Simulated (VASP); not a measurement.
# MoPbO4 (Wulfenite): electronic free energy of the static lattice less the lowest against volume, fitted and tested on a withheld row

System: MoPbO4 (Wulfenite), 2 Mo, 2 Pb and 8 O in the cell, space group I4_1/a. From the study “MoPbO4 (Wulfenite) with r2SCAN: from relaxation to properties”.

Method: r2SCAN; plane waves and PAW (Mo_sv, Pb_d, O) (VASP 6.6.1). Settings shared by all rows: PAW datasets (Mo_sv, Pb_d, O), PAW release PBE 64, 5×5×5 k-mesh, ENCUT 520 eV, ISMEAR 0, SIGMA 0.05 eV. Spin-orbit coupling is left out, and with elements this heavy it would split and shift bands near the edges, and it can change the kind of a small gap. No search among competing phases was made, and a listed structure need not be the one stable at ambient conditions. All values are for a static lattice at zero temperature.

Each row is one run; the cell is scaled evenly and the fractional positions agree within 0.0002.

The table, with one value held back:

| volume (Å³/atom) | electronic free energy of the static lattice less the lowest (meV/atom) |
| --- | --- |
| 14.065 | 31.70 |
| 14.364 | 13.88 |
| 14.664 | 3.57 |
| 14.963 | 0.00 |
| 15.262 | ? |
| 15.561 | 10.42 |
| 15.861 | 23.28 |

Q: Fit the rows given and predict the electronic free energy of the static lattice less the lowest at volume = 15.262 Å³/atom.

**Law.** Energy against volume follows the Birch–Murnaghan form, which is a polynomial in the Eulerian strain: third order, a cubic in t = (V/14.963)^(−2/3) − 1. In symbols, E = c0 + c1 t + c2 t² + c3 t³, with electronic free energy of the static lattice less the lowest in meV/atom.

**Fit.** Least squares on 6 rows gives c0 = 0.0044997, c1 = 31.7706, c2 = 16976.7 and c3 = 3089.16.

| volume (Å³/atom) | t | computed | fit | computed − fit |
| --- | --- | --- | --- | --- |
| 14.065 | 0.042124 | 31.70 | 31.697 | 0.003 |
| 14.364 | 0.027611 | 13.88 | 13.889 | -0.009 |
| 14.664 | 0.013548 | 3.57 | 3.558 | 0.012 |
| 14.963 | 0 | 0.00 | 0.004 | -0.004 |
| 15.561 | -0.025787 | 10.42 | 10.421 | -0.001 |
| 15.861 | -0.03811 | 23.28 | 23.279 | 0.001 |

The slope vanishes at t = -9.36e-4, so the minimum lies at V = 14.963 × (1 + t)^(−3/2) = 14.98 Å³/atom. There B = V d²E/dV² = (4/9)(1 + t)² (d²E/dt²) / V = 161 GPa.

Shape and fractional positions are held, so this modulus can lie above that of a cell free to relax.

**Prediction.** At volume = 15.262 Å³/atom, t = -0.013104, so the law predicts 2.496 meV/atom. The computed value is 2.47 meV/atom, 0.026 below the prediction. The row lies between fitted rows, so this is an interpolation. The miss is 4.1 times the rms residual of the fit, 0.006.

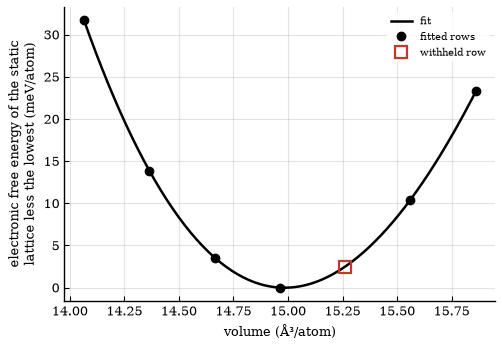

The rows, the fitted law and the withheld row.

Measured cost of this study's runs, whether or not they are used above (VASP, SCF, r2SCAN, MoPbO4, 12 atoms, k-mesh 5×5×5, cutoff 520 eV): 7 runs, 2 to 3.5 min each, on 8 MPI ranks of Intel Xeon Platinum 8488C (Sapphire Rapids), shared host.

[Hosts, paths, dates, database ids (printed as entryN), source tags and the programs' standing remarks are cut or masked in the printed files.]

[A measured line is paired with the nearest computed mode of its activity, which favours agreement.]

[In band tables of VASP the shares of atoms and orbitals are scaled to a sum of 1 inside the atoms' spheres.]
